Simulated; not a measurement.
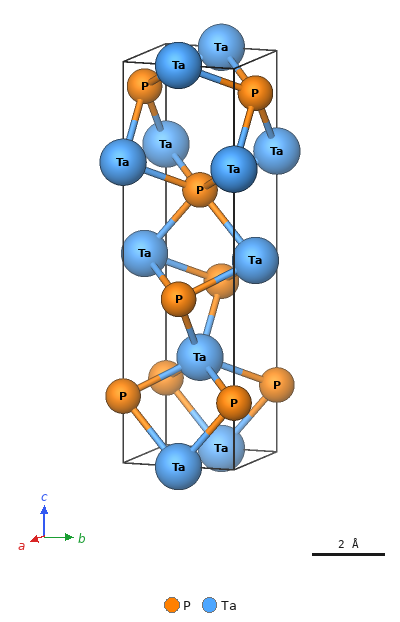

Figure 1. The structure (ball-and-stick view of the cell 2 times as large as that of the calculation, set on its symmetry axes, seen slightly off an axis). An atom can appear more than once, as a periodic image. Near neighbours in the periodic cell (some may lie outside the picture): P has 6 Ta at 2.53 to 2.54 Å; Ta has 6 P at 2.53 to 2.54 Å.

## Single-point calculation of TaP

The run: single-point calculation of TaP (I4₁md, 4 atoms in the cell). Method and program: DFT, revPBE, plane waves, PAW, no spin polarisation.

The structure derives from a Materials Project entry.

The input
```yaml
crystal:
  lattice:
    - [-1.663992599767, 1.663992599767, 5.690468383076]
    - [1.663992599767, -1.663992599767, 5.690468383076]
    - [1.663992599767, 1.663992599767, -5.690468383076]
  atoms:
    - { symbol: P, position: [0.9165296309557, 0.4165296309557, 0.5] }
    - { symbol: P, position: [0.1665296309557, 0.1665296309557, -8.165905568106e-20] }
    - { symbol: Ta, position: [0.4994723590443, 0.9994723590443, 0.5] }
    - { symbol: Ta, position: [0.7494723590443, 0.7494723590443, -7.781613339463e-19] }
basis:
  ecutwfc: "33.1 Ry"
  ecutrho_ratio: 4
kpoints:
  mp_grid: { grid: [10, 10, 10] }
hamiltonian:
  xc: revpbe
scf:
  occupations: { method: gaussian, width: 0.05 }
  algorithm: density_mixing
output:
  forces: true
  stress: true
```

Command:
```bash
dft run input.yaml --threads 4 --pin off --max-ram 8192MiB --backend cpu --events-out ev --progress --plain --runs-dir out
```

Output
```
basis.fft_grid_basis auto: the FFT boxes are laid along the combinations [[1, 0, 1], [0, 1, 1], [0, 0, 1]] of the cell's own vectors, 3.328, 3.328 and 6.158 Å long. The dense box has 24×24×45 points. Along the cell's own vectors, as sized, it would have 45×45×45, 3.52 times as many. Of the 8 symmetry operations that the crystal satisfies within crystal.symmetry.tolerance (time reversal apart; of a slab, those that keep its plane) the dense box along the cell's own vectors carries 8, and the one as laid loses 6 of those. basis.fft_grid_basis: typed keeps the cell's own vectors: state it where this run's energies or levels are differenced outside the engine with another run's, or held beside a run that keeps those vectors.
Engine: dft, aarch64-unknown-linux-gnu
Pseudopotentials: kind: paw
Pseudopotential: P, paw, valence charge 5, recommended cutoff 420 eV (normal), P.paw
Pseudopotential: Ta, paw, valence charge 13, recommended cutoff 420 eV (normal), Ta.paw
Functional definition: revPBE
  parameter kappa = 1.245
  parameter beta = 0.06672455060314922
  exchange = pbe_x(kappa = kappa, mu = beta*pi^2/3)
  correlation = pbe_c(beta = beta)
Crystal: 4 atoms, lattice volume = 63.025 Å³
Basis set: ecut = 450.3484423711014 eV, 1371 PW (Γ), FFT grids on a1+a3, a2+a3, a3, exchange–correlation on 48×48×90 points (8 copies of the dense FFT grid, shifted against one another)
Bands: 22, of which v1, the nominal top of the filled ones, is band 18 counted from 1 (17 counted from 0)
Symmetry: 8 space group operations
Space group: I41md (ITA 109), of the structure as read, at distance tolerance 4.0e-5 Å
k-points: 102 of 1000 (time reversal used)
Non-local potential: P, projectors of the file, l = 0: 2, l = 1: 2, l = 2: 2
Non-local potential: Ta, projectors of the file, l = 0: 3, l = 1: 2, l = 2: 2, l = 3: 1
PAW form: soft (Blöchl's): semilocal exchange-correlation on the pseudo side does not see the compensation charge
PAW frozen core: P, regenerated for the run's functional, and the local potential with it (the file was generated under x = pbe(κ = 0.804, μ = 0.2195149727645171), c = pbe(β = 0.06672455060314922))
PAW frozen core: Ta, regenerated for the run's functional, and the local potential with it (the file was generated under x = pbe(κ = 0.804, μ = 0.2195149727645171), c = pbe(β = 0.06672455060314922))
PAW one-centre angular grid: P, 110 points (default); XC on 64 Gauss nodes
PAW one-centre angular grid: Ta, 590 points (default); XC on 64 Gauss nodes
Initial density: superposition of atomic densities (neutral atoms: chi_scale 0, normalization atom), corrected by the library's trained network
Initial wavefunctions: pseudopotential atomic-orbital guess
Functional: x = revpbe(κ = 1.245, μ = 0.2195149727645171), c = pbe(β = 0.06672455060314922)
SCF iter   1: F=—  HF=-21402.111867 eV  |F-HF|=—  |Δ(HF+E_count)|=         —  Δρ=7.96e-3  dr2=3.20e-2  ethr=1.77e-3  ⟨swp⟩=6.0  Hψ=11472  notcnv=0
preconditioner: auto → Kerker (q_TF=auto, 2.485 Å⁻¹)  [metal: Δε(μ)=0.041 eV  Ē_g=7.243 eV  σ=0.050 eV  W_gap=0.44  n_scr=12 (ndim 8)  ℏωp=20.9 eV  f_vac=0.000  D(μ)=0.50/eV (n_scr^D=2)]
SCF iter   2: F=—  HF=-21402.110423 eV  |F-HF|=—  |Δ(HF+E_count)|=   1.44e-3  Δρ=4.40e-3  dr2=7.93e-3  ethr=8.90e-5  ⟨swp⟩=1.1  Hψ=3080  notcnv=0
SCF iter   3: F=—  HF=-21402.111021 eV  |F-HF|=—  |Δ(HF+E_count)|=   5.98e-4  Δρ=7.99e-4  dr2=2.93e-4  ethr=2.20e-5  ⟨swp⟩=2.1  Hψ=2953  notcnv=0
SCF iter   4: F=—  HF=-21402.111049 eV  |F-HF|=—  |Δ(HF+E_count)|=   2.79e-5  Δρ=1.15e-4  dr2=9.00e-6  ethr=8.13e-7  ⟨swp⟩=2.2  Hψ=3227  notcnv=0
SCF iter   5: F=—  HF=-21402.111033 eV  |F-HF|=—  |Δ(HF+E_count)|=   1.64e-5  Δρ=1.79e-5  dr2=1.72e-7  ethr=2.50e-8  ⟨swp⟩=2.0  Hψ=3236  notcnv=0
SCF iter   6: F=-21402.111033 eV  HF=-21402.111033 eV  |F-HF|=2.43e-9  |Δ(HF+E_count)|=   5.28e-8  Δρ=3.29e-6  dr2=6.38e-9  ethr=2.78e-10  ⟨swp⟩=4.1  Hψ=7899  notcnv=0
SCF 1 converged in 6 iterations: F = -21402.111033 eV  dr2 = 6.38e-9
  greatest PAW one-centre occupation: 0.999 electrons in one spin orbital (limit 2), on the Ta atom at site 3 (counted from 0), in its partial waves of l = 0
SCF converged after 6 iterations
Free energy (F): -21402.111033 eV
Harris-Foulkes:  -21402.111033 eV  (|F-HF|=2.43e-9)
Internal energy: -21402.110288 eV  (E = F + TS)
E sigma→0 (E₀):  -21402.110661 eV
Entropy (-TS):   -0.000744 eV (-0.186 meV/atom)
Fermi energy:    16.065905 eV
--- Per-component energies (eV) ---
  E_band       = -208.243309
  E_kinetic    = 880.284243
  E_local      = -1404.811334  (includes V_loc(G=0)·N_el)
  E_nonlocal   = 94.021919
  E_hartree    = 499.042068
  E_xc         = -564.916706
  E_vxc        = -535.488692  (∫ρ·V_xc dr)
  E_paw        = -17954.390576  (= ΣΔE_a)
  E_vpaw       = -240.332623  (= ΣTr[D̂ρ^β])
  E_aug_tail   = 0.000211  (compensation charges beyond the density's cutoff)
  E_ewald      = -2951.254709
  E_core_change = -0.085405  (= ΣΔE_core)
  E_smearing   = -0.000744  (= −TS)
  E_closure    = 0.000000  (closes the sum)
  Σ components = -21402.111033   (vs F -21402.111033, Δ=0.00e0)
--- Forces (eV/Å), atoms counted from 1 ---
  atom   1  P      0.00000000    -0.00000000    -0.00013765
  atom   2  P     -0.00000000     0.00000000    -0.00013765
  atom   3  Ta     0.00000000    -0.00000000     0.00013958
  atom   4  Ta    -0.00000000    -0.00000000     0.00013958
  max |Σ_I F_I| component: 3.87e-6 eV/Å
--- Stress (GPa, compression-positive) ---
        3.846266       0.000000      -0.000000
        0.000000       3.846266      -0.000000
       -0.000000      -0.000000       3.696375
  P = ⅓ Tr σ = 3.7963 GPa (37.963 kbar)
```

Summary

- outcome: converged
- space group (tolerance 0.01 Å): I4₁md (109)
- electrons treated: 36
- free energy: −21402.1110 eV
- Fermi energy: 16.066 eV
- pressure: 3.80 GPa
- largest force (length of the vector): under 0.001 eV/Å
- hardware: 4 threads of Arm Neoverse V2, 24 GiB of memory available, shared host
- wall time: 2.8 s (CPU time 10 s)
- peak memory: 0.48 GiB

Settings chosen away from the usual ones: scf.algorithm = "density_mixing", hamiltonian.xc = "revpbe", basis.ecutwfc = "33.1 Ry". Spin–orbit coupling is left out, which matters for Ta.
